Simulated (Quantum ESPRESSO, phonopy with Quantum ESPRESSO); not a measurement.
# BN (F-43m): phonons against volume, part 7 of 8

Aim: how the vibrations of BN shift with volume, and the expansion that follows. The starting cell is a computed one from a database.

Quantum ESPRESSO 7.5; DFT PBE, scalar-relativistic, plane waves, GBRV ultrasoft pseudopotentials.

So far. Step 16 (Lattice dynamics at this volume, V/V0 0.985): The time given is that of the 2 pw.x runs on displaced cells behind this step, not all of which are shown.

## Step 17: Self-consistent run, V/V0 1.03

A tight ground state at this cell gives the energy and pressure of this member.

This step: DFT PBE, scalar-relativistic, plane waves, GBRV ultrasoft pseudopotentials (Quantum ESPRESSO 7.5).

System of this step: BN. Symmetry: F-43m, No. 216, cubic system. The conventional cell has a = 3.660 Å, b = 3.660 Å, c = 3.660 Å, α = 90.00°, β = 90.00°, γ = 90.00°. Nearest to B lie 4 N at 1.58 Å. Nearest to N lie 4 B at 1.58 Å. Farther neighbours and most contacts between anions are not listed.

The input, scf.in:

```
&CONTROL
  calculation = 'scf'
  prefix      = 'x'
  outdir      = './tmp'
  pseudo_dir  = './pseudo'
  tprnfor     = .true.
  tstress     = .true.
/
&SYSTEM
  ibrav       = 0
  nat         = 2
  ntyp        = 2
  ecutwfc     = 45.0
  ecutrho     = 270.0
  occupations = 'fixed'
  nbnd        = 6
/
&ELECTRONS
  conv_thr         = 1.0d-12
  mixing_beta      = 0.7
  electron_maxstep = 100
/
ATOMIC_SPECIES
 B      10.8100  B.upf
 N      14.0070  N.upf
CELL_PARAMETERS angstrom
     0.000000000    1.830115174    1.830115174
     1.830115174    0.000000000    1.830115174
     1.830115174    1.830115174    0.000000000
ATOMIC_POSITIONS crystal
 B      0.000000000   0.000000000   0.000000000
 N      0.750000000   0.750000000   0.750000000
K_POINTS automatic
 12 12 12 0 0 0
```

Launch:

```
OMP_NUM_THREADS=1 mpirun -n 8 pw.x -nk 8 -in scf.in > scf.out
```

The log of the run:

```text
[banner, memory and clock lines left out]
Program PWSCF v.7.5

     Message from routine setup:
     using ibrav=0 with symmetry is DISCOURAGED, use correct ibrav instead

     G-vector sticks info

     bravais-lattice index     =            0
     lattice parameter (alat)  =       4.8909  a.u.
     unit-cell volume          =      82.7298 (a.u.)^3
     number of atoms/cell      =            2
     number of atomic types    =            2
     number of electrons       =         8.00
[...]
atom    2 type  2   force =    -0.00000000    0.00000000   -0.00000000

     Total force =     0.000000     Total SCF correction =     0.000000

     Computing stress (Cartesian axis) and pressure

          total   stress  (Ry/bohr**3)                   (kbar)     P=     -103.89
[...]
0.00000000  -0.00070620  -0.00000000            0.00     -103.89       -0.00
   0.00000000  -0.00000000  -0.00070620            0.00       -0.00     -103.89

     XML data file, charge density, pseudopotentials, collected wavefunctions
[key lines of the parts left out:]
!    total energy              =     -26.70946046 Ry
convergence has been achieved in  15 iterations
```

Run time: 2.4 s. Hardware: 8 MPI ranks of Arm Neoverse N1, shared host; 19 s of CPU time.

The run ends at a pressure of -10.39 GPa.

## Step 18: Born charges and dielectric tensor

In a polar crystal the Born charges and ε∞ give the long-range dipole term that a finite supercell misses.

The input, ph.in:

```
phonons
&INPUTPH
  prefix = 'x'
  outdir = './tmp'
  fildyn = 'x.dyn'
  tr2_ph = 1.0d-18
  epsil  = .true.
/
0.000000000 0.000000000 0.000000000
```

scf.in is that of step 17.

Launch:

```
OMP_NUM_THREADS=1 mpirun -n 8 ph.x -nk 8 -in ph.in > ph.out
```

The log of the run:

```text
[banner, memory and clock lines left out]
Program PHONON v.7.5

     ./tmp/x.save/

     IMPORTANT: XC functional enforced from input :
     Exchange-correlation= PBE
                           (   1   4   3   4   0   0   0)
     Any further DFT definition will be discarded
     Please, verify this is what you really want

     G-vector sticks info

     Reading collected, re-writing distributed wavefunctions in ./tmp/

     Number and degeneracy of irreps per q-point
       N         xq(1)         xq(2)         xq(3)   N irreps
[...]
freq (    1) =       0.885883 [THz] =      29.549871 [cm-1]
     freq (    2) =       0.885883 [THz] =      29.549871 [cm-1]
     freq (    3) =       0.885883 [THz] =      29.549871 [cm-1]
     freq (    4) =      29.667096 [THz] =     989.587799 [cm-1]
     freq (    5) =      29.667096 [THz] =     989.587799 [cm-1]
     freq (    6) =      29.667096 [THz] =     989.587799 [cm-1]
 **************************************************************************

     Mode symmetry, T_d (-43m)  point group:

     freq (   1-   3) =         29.5  [cm-1]   --> T_2  G_15 P_4   I+R
     freq (   4-   6) =        989.6  [cm-1]   --> T_2  G_15 P_4   I+R
```

Wall time 15 s (8 MPI ranks); 1.9 min of CPU time.

ε∞:

```
4.64 0.00 0.00
0.00 4.64 0.00
0.00 0.00 4.64
```

The Born charges sum to zero within 0.0014 e; the rest is removed before use. Acoustic frequencies in this log differ from zero by the error of the sum rule, which ph.x does not impose.

## Step 19: Forces on a displaced cell

One atom (for the harmonic constants) or a pair of atoms (for the cubic ones) is moved by a few hundredths of an ångström; the forces on all atoms give a column of force constants. The threshold is tight because the forces are small.

System of this step: BN. The cell holds 54 atoms: 27 B and 27 N. Its edges and angles: a = 7.765 Å, b = 7.765 Å, c = 7.765 Å, α = 60.0°, β = 60.0°, γ = 60.0°. It derives from BN, repeated 3×3×3.

The input, disp-00001.in:

```
&CONTROL
  calculation = 'scf'
  prefix      = 'x'
  outdir      = './tmp'
  pseudo_dir  = './pseudo'
  tprnfor     = .true.
  disk_io     = 'none'
/
&SYSTEM
  ibrav       = 0
  nat         = 54
  ntyp        = 2
  ecutwfc     = 45.0
  ecutrho     = 270.0
  occupations = 'fixed'
  nbnd        = 110
/
&ELECTRONS
  conv_thr         = 1.0d-11
  mixing_beta      = 0.7
  electron_maxstep = 100
/
ATOMIC_SPECIES
 B      10.8100  B.upf
 N      14.0070  N.upf
CELL_PARAMETERS angstrom
     0.000000000    5.490345522    5.490345522
     5.490345522    0.000000000    5.490345522
     5.490345522    5.490345522    0.000000000
ATOMIC_POSITIONS crystal
 B      0.002575819   0.000000000   0.000000000
 B      0.333333333   0.000000000   0.000000000
 B      0.666666667   0.000000000   0.000000000
 B      0.000000000   0.333333333   0.000000000
 B      0.333333333   0.333333333   0.000000000
 B      0.666666667   0.333333333   0.000000000
 B      0.000000000   0.666666667   0.000000000
 B      0.333333333   0.666666667   0.000000000
 B      0.666666667   0.666666667   0.000000000
 B      0.000000000   0.000000000   0.333333333
 B      0.333333333   0.000000000   0.333333333
 B      0.666666667   0.000000000   0.333333333
 B      0.000000000   0.333333333   0.333333333
 B      0.333333333   0.333333333   0.333333333
 B      0.666666667   0.333333333   0.333333333
 B      0.000000000   0.666666667   0.333333333
 B      0.333333333   0.666666667   0.333333333
 B      0.666666667   0.666666667   0.333333333
 B      0.000000000   0.000000000   0.666666667
 B      0.333333333   0.000000000   0.666666667
 B      0.666666667   0.000000000   0.666666667
 B      0.000000000   0.333333333   0.666666667
 B      0.333333333   0.333333333   0.666666667
 B      0.666666667   0.333333333   0.666666667
 B      0.000000000   0.666666667   0.666666667
 B      0.333333333   0.666666667   0.666666667
 B      0.666666667   0.666666667   0.666666667
 N      0.250000000   0.250000000   0.250000000
 N      0.583333333   0.250000000   0.250000000
 N      0.916666667   0.250000000   0.250000000
 N      0.250000000   0.583333333   0.250000000
 N      0.583333333   0.583333333   0.250000000
 N      0.916666667   0.583333333   0.250000000
 N      0.250000000   0.916666667   0.250000000
 N      0.583333333   0.916666667   0.250000000
 N      0.916666667   0.916666667   0.250000000
 N      0.250000000   0.250000000   0.583333333
 N      0.583333333   0.250000000   0.583333333
 N      0.916666667   0.250000000   0.583333333
 N      0.250000000   0.583333333   0.583333333
 N      0.583333333   0.583333333   0.583333333
 N      0.916666667   0.583333333   0.583333333
 N      0.250000000   0.916666667   0.583333333
 N      0.583333333   0.916666667   0.583333333
 N      0.916666667   0.916666667   0.583333333
 N      0.250000000   0.250000000   0.916666667
 N      0.583333333   0.250000000   0.916666667
 N      0.916666667   0.250000000   0.916666667
 N      0.250000000   0.583333333   0.916666667
 N      0.583333333   0.583333333   0.916666667
 N      0.916666667   0.583333333   0.916666667
 N      0.250000000   0.916666667   0.916666667
 N      0.583333333   0.916666667   0.916666667
 N      0.916666667   0.916666667   0.916666667
K_POINTS automatic
 3 3 3 0 0 0
```

Launch:

```
OMP_NUM_THREADS=1 mpirun -n 4 pw.x -nk 4 -in disp-00001.in > disp-00001.out
```

The log of the run:

```text
[banner, memory and clock lines left out]
Program PWSCF v.7.5

     Message from routine setup:
     using ibrav=0 with symmetry is DISCOURAGED, use correct ibrav instead

     G-vector sticks info

     bravais-lattice index     =            0
     lattice parameter (alat)  =      14.6728  a.u.
     unit-cell volume          =    2233.7040 (a.u.)^3
     number of atoms/cell      =           54
     number of atomic types    =            2
     number of electrons       =       216.00
[...]
atom    1 type  1   force =     0.00055942   -0.01630581   -0.01630581
     atom    2 type  1   force =     0.00025168    0.00186154    0.00186154
     atom    3 type  1   force =    -0.00028934    0.00185774    0.00185774
[...]
atom   53 type  2   force =     0.00000910   -0.00046590   -0.00046590
     atom   54 type  2   force =     0.00071071    0.00355603    0.00355603

     Total force =     0.025797     Total SCF correction =     0.000001
     Message from routine punch:
     Nothing written, as per user request (disk_io='none')
[key lines of the parts left out:]
!    total energy              =    -721.15474190 Ry
convergence has been achieved in  24 iterations
```

Run time: 7.9 min. Hardware: 4 MPI ranks.

## Step 20: Phonons, V/V0 1.03

This step: DFT PBE, scalar-relativistic, plane waves, GBRV ultrasoft pseudopotentials (phonopy with Quantum ESPRESSO 4.10.0 / 7.5).

Wall time 9.4 min (8 threads).

No mode is imaginary beyond numerical noise along the path. The highest zone-centre mode (no LO–TO term) moved by -3.7 % for a volume change of +3.0 %.

The time given is that of the 2 pw.x runs on displaced cells behind this step, not all of which are shown.

## Step 21: Self-consistent run, V/V0 0.97

A tight ground state at this cell gives the energy and pressure of this member.

This step: DFT PBE, scalar-relativistic, plane waves, GBRV ultrasoft pseudopotentials (Quantum ESPRESSO 7.5).

System of this step: BN. It takes space group F-43m (No. 216, cubic). The conventional cell has a = 3.588 Å, b = 3.588 Å, c = 3.588 Å, α = 90.00°, β = 90.00°, γ = 90.00°. B has 4 N at 1.55 Å nearest. Nearest to N lie 4 B at 1.55 Å. Farther neighbours and most contacts between anions are not listed.

scf.in: that of step 18 with these lines changed.

```diff
@@ -26,5 +26,5 @@
 CELL_PARAMETERS angstrom
-     0.000000000    1.830115174    1.830115174
-     1.830115174    0.000000000    1.830115174
-     1.830115174    1.830115174    0.000000000
+     0.000000000    1.793865697    1.793865697
+     1.793865697    0.000000000    1.793865697
+     1.793865697    1.793865697    0.000000000
 ATOMIC_POSITIONS crystal
```

Launch:

```
OMP_NUM_THREADS=1 mpirun -n 8 pw.x -nk 8 -in scf.in > scf.out
```

The log of the run:

```text
[banner, memory and clock lines left out]
Program PWSCF v.7.5

     Message from routine setup:
     using ibrav=0 with symmetry is DISCOURAGED, use correct ibrav instead

     G-vector sticks info

     bravais-lattice index     =            0
     lattice parameter (alat)  =       4.7941  a.u.
     unit-cell volume          =      77.9106 (a.u.)^3
     number of atoms/cell      =            2
     number of atomic types    =            2
     number of electrons       =         8.00
[...]
atom    2 type  2   force =     0.00000000    0.00000000   -0.00000000

     Total force =     0.000000     Total SCF correction =     0.000000

     Computing stress (Cartesian axis) and pressure

          total   stress  (Ry/bohr**3)                   (kbar)     P=      119.59
[...]
-0.00000000   0.00081292   0.00000000           -0.00      119.59        0.00
   0.00000000   0.00000000   0.00081292            0.00        0.00      119.59

     XML data file, charge density, pseudopotentials, collected wavefunctions
[key lines of the parts left out:]
!    total energy              =     -26.70934041 Ry
convergence has been achieved in  12 iterations
```

Wall time 2.2 s (8 MPI ranks).

The run ends at a pressure of 11.96 GPa.

## Step 22: Zone-centre response

In a polar crystal the Born charges and ε∞ give the long-range dipole term that a finite supercell misses.

ph.in is that of step 18.

scf.in is that of step 21.

Launch:

```
OMP_NUM_THREADS=1 mpirun -n 8 ph.x -nk 8 -in ph.in > ph.out
```

The log of the run:

```text
[banner, memory and clock lines left out]
Program PHONON v.7.5

     ./tmp/x.save/

     IMPORTANT: XC functional enforced from input :
     Exchange-correlation= PBE
                           (   1   4   3   4   0   0   0)
     Any further DFT definition will be discarded
     Please, verify this is what you really want

     G-vector sticks info

     Reading collected, re-writing distributed wavefunctions in ./tmp/

     Number and degeneracy of irreps per q-point
       N         xq(1)         xq(2)         xq(3)   N irreps
[...]
freq (    1) =       0.646836 [THz] =      21.576135 [cm-1]
     freq (    2) =       0.646836 [THz] =      21.576135 [cm-1]
     freq (    3) =       0.646836 [THz] =      21.576135 [cm-1]
     freq (    4) =      31.961101 [THz] =    1066.107572 [cm-1]
     freq (    5) =      31.961101 [THz] =    1066.107572 [cm-1]
     freq (    6) =      31.961101 [THz] =    1066.107572 [cm-1]
 **************************************************************************

     Mode symmetry, T_d (-43m)  point group:

     freq (   1-   3) =         21.6  [cm-1]   --> T_2  G_15 P_4   I+R
     freq (   4-   6) =       1066.1  [cm-1]   --> T_2  G_15 P_4   I+R
```

The job ended after 15 s (8 MPI ranks).

The Born charges sum to zero within 0.0017 e; the rest is removed before use. Acoustic frequencies in this log differ from zero by the error of the sum rule, which ph.x does not impose.

## Step 23: Forces on a displaced cell

One atom (for the harmonic constants) or a pair of atoms (for the cubic ones) is moved by a few hundredths of an ångström; the forces on all atoms give a column of force constants. The threshold is tight because the forces are small.

System of this step: BN. The cell holds 54 atoms: 27 B and 27 N. Cell: a = 7.611 Å, b = 7.611 Å, c = 7.611 Å, α = 60.0°, β = 60.0°, γ = 60.0°. It derives from BN, repeated 3×3×3.

disp-00001.in: that of step 19 with these lines changed.

```diff
@@ -26,7 +26,7 @@
 CELL_PARAMETERS angstrom
-     0.000000000    5.490345522    5.490345522
-     5.490345522    0.000000000    5.490345522
-     5.490345522    5.490345522    0.000000000
+     0.000000000    5.381597090    5.381597090
+     5.381597090    0.000000000    5.381597090
+     5.381597090    5.381597090    0.000000000
 ATOMIC_POSITIONS crystal
- B      0.002575819   0.000000000   0.000000000
+ B      0.002627870   0.000000000   0.000000000
  B      0.333333333   0.000000000   0.000000000
```

Launch:

```
OMP_NUM_THREADS=1 mpirun -n 4 pw.x -nk 4 -in disp-00001.in > disp-00001.out
```

The log of the run:

```text
[banner, memory and clock lines left out]
Program PWSCF v.7.5

     Message from routine setup:
     using ibrav=0 with symmetry is DISCOURAGED, use correct ibrav instead

     G-vector sticks info

     bravais-lattice index     =            0
     lattice parameter (alat)  =      14.3822  a.u.
     unit-cell volume          =    2103.5853 (a.u.)^3
     number of atoms/cell      =           54
     number of atomic types    =            2
     number of electrons       =       216.00
[...]
atom    1 type  1   force =     0.00066807   -0.01867198   -0.01867198
     atom    2 type  1   force =     0.00024277    0.00201155    0.00201155
     atom    3 type  1   force =    -0.00024554    0.00196096    0.00196096
[...]
atom   53 type  2   force =     0.00000326   -0.00047021   -0.00047021
     atom   54 type  2   force =     0.00158749    0.00447397    0.00447397

     Total force =     0.029577     Total SCF correction =     0.000001
     Message from routine punch:
     Nothing written, as per user request (disk_io='none')
[key lines of the parts left out:]
!    total energy              =    -721.15150752 Ry
convergence has been achieved in  23 iterations
```

The job ended after 8.7 min (4 MPI ranks; 35 min of CPU time).

## Step 24: Lattice dynamics at this volume, V/V0 0.97

This step: DFT PBE, scalar-relativistic, plane waves, GBRV ultrasoft pseudopotentials (phonopy with Quantum ESPRESSO 4.10.0 / 7.5).

Elapsed: 8.7 min, on 8 threads.

Phonopy, LO-TO term from ph.x's tensors. The phonon branches at the labelled points (cm⁻¹):

```tsv
point	branch 1	branch 2	branch 3	branch 4	branch 5	branch 6
Γ	0	0	0	1066	1066	1300
X	728	728	913	913	1048	1158
U	675	869	899	937	991	1104
jump to K	675	869	899	937	991	1104
Γ	0	0	0	1066	1066	1300
L	504	504	996	999	999	1144
W	783	783	903	1007	1012	1017
X	728	728	913	913	1048	1158
```

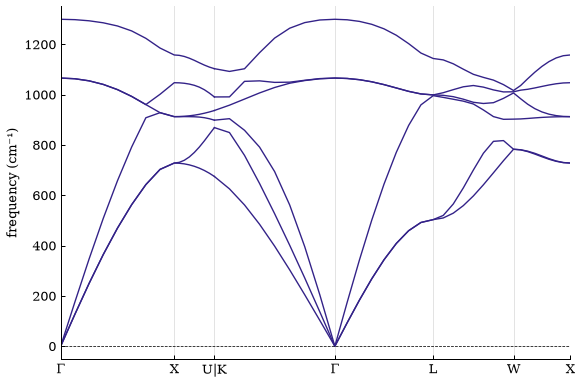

Phonon branches along the path.

No mode is imaginary beyond numerical noise along the path. The highest zone-centre mode (no LO–TO term) moved by +3.8 % for a volume change of -3.0 %.

The time given is that of the 2 pw.x runs on displaced cells behind this step, not all of which are shown.

## Step 25: Self-consistent run, V/V0 1.045

A tight ground state at this cell gives the energy and pressure of this member.

This step: DFT PBE, scalar-relativistic, plane waves, GBRV ultrasoft pseudopotentials (Quantum ESPRESSO 7.5).

System of this step: BN. Symmetry: F-43m, No. 216, cubic system. The conventional cell has a = 3.678 Å, b = 3.678 Å, c = 3.678 Å, α = 90.00°, β = 90.00°, γ = 90.00°. Nearest to B lie 4 N at 1.59 Å. N has 4 B at 1.59 Å nearest. Farther neighbours and most contacts between anions are not listed.

scf.in: that of step 22 with these lines changed.

```diff
@@ -26,5 +26,5 @@
 CELL_PARAMETERS angstrom
-     0.000000000    1.793865697    1.793865697
-     1.793865697    0.000000000    1.793865697
-     1.793865697    1.793865697    0.000000000
+     0.000000000    1.838956447    1.838956447
+     1.838956447    0.000000000    1.838956447
+     1.838956447    1.838956447    0.000000000
 ATOMIC_POSITIONS crystal
```

Launch:

```
OMP_NUM_THREADS=1 mpirun -n 8 pw.x -nk 8 -in scf.in > scf.out
```

The log of the run:

```text
[banner, memory and clock lines left out]
Program PWSCF v.7.5

     Message from routine setup:
     using ibrav=0 with symmetry is DISCOURAGED, use correct ibrav instead

     G-vector sticks info

     bravais-lattice index     =            0
     lattice parameter (alat)  =       4.9146  a.u.
     unit-cell volume          =      83.9346 (a.u.)^3
     number of atoms/cell      =            2
     number of atomic types    =            2
     number of electrons       =         8.00
[...]
atom    2 type  2   force =    -0.00000000   -0.00000000    0.00000000

     Total force =     0.000000     Total SCF correction =     0.000000

     Computing stress (Cartesian axis) and pressure

          total   stress  (Ry/bohr**3)                   (kbar)     P=     -150.60
[...]
0.00000000  -0.00102376  -0.00000000            0.00     -150.60       -0.00
  -0.00000000  -0.00000000  -0.00102376           -0.00       -0.00     -150.60

     XML data file, charge density, pseudopotentials, collected wavefunctions
[key lines of the parts left out:]
!    total energy              =     -26.70842341 Ry
convergence has been achieved in  14 iterations
```

The job ended after 2.7 s (8 MPI ranks).

The run ends at a pressure of -15.06 GPa.

## Step 26: Zone-centre response

In a polar crystal the Born charges and ε∞ give the long-range dipole term that a finite supercell misses.

ph.in is that of step 22.

scf.in is that of step 25.

Launch:

```
OMP_NUM_THREADS=1 mpirun -n 8 ph.x -nk 8 -in ph.in > ph.out
```

The log of the run:

```text
[banner, memory and clock lines left out]
Program PHONON v.7.5

     ./tmp/x.save/

     IMPORTANT: XC functional enforced from input :
     Exchange-correlation= PBE
                           (   1   4   3   4   0   0   0)
     Any further DFT definition will be discarded
     Please, verify this is what you really want

     G-vector sticks info

     Reading collected, re-writing distributed wavefunctions in ./tmp/

     Number and degeneracy of irreps per q-point
       N         xq(1)         xq(2)         xq(3)   N irreps
[...]
freq (    1) =       0.934434 [THz] =      31.169358 [cm-1]
     freq (    2) =       0.934434 [THz] =      31.169358 [cm-1]
     freq (    3) =       0.934434 [THz] =      31.169358 [cm-1]
     freq (    4) =      29.132281 [THz] =     971.748287 [cm-1]
     freq (    5) =      29.132281 [THz] =     971.748287 [cm-1]
     freq (    6) =      29.132281 [THz] =     971.748287 [cm-1]
 **************************************************************************

     Mode symmetry, T_d (-43m)  point group:

     freq (   1-   3) =         31.2  [cm-1]   --> T_2  G_15 P_4   I+R
     freq (   4-   6) =        971.7  [cm-1]   --> T_2  G_15 P_4   I+R
```

Elapsed: 15 s, on 8 MPI ranks.

ε∞:

```
4.66 0.00 0.00
0.00 4.66 0.00
0.00 0.00 4.66
```

The Born charges sum to zero within 0.0013 e; the rest is removed before use. Acoustic frequencies in this log differ from zero by the error of the sum rule, which ph.x does not impose.

(Part 7 of 8 ends here.)

[Logs are printed without paths, hosts, clocks, repeated set-up lines and the standing remarks that a program may print on its own settings, such as how far it seeks lower states.]

[Hosts, paths, dates, database ids (printed as entryN), source tags and the programs' standing remarks are cut or masked in the printed files.]

[A step with changed settings may run another functional than the one named; its input shows which.]

[Pressures of single members of a volume series are the stress at the run's cutoff; with an incomplete basis they can lie off −dE/dV of the same runs, and they are not shown converged.]
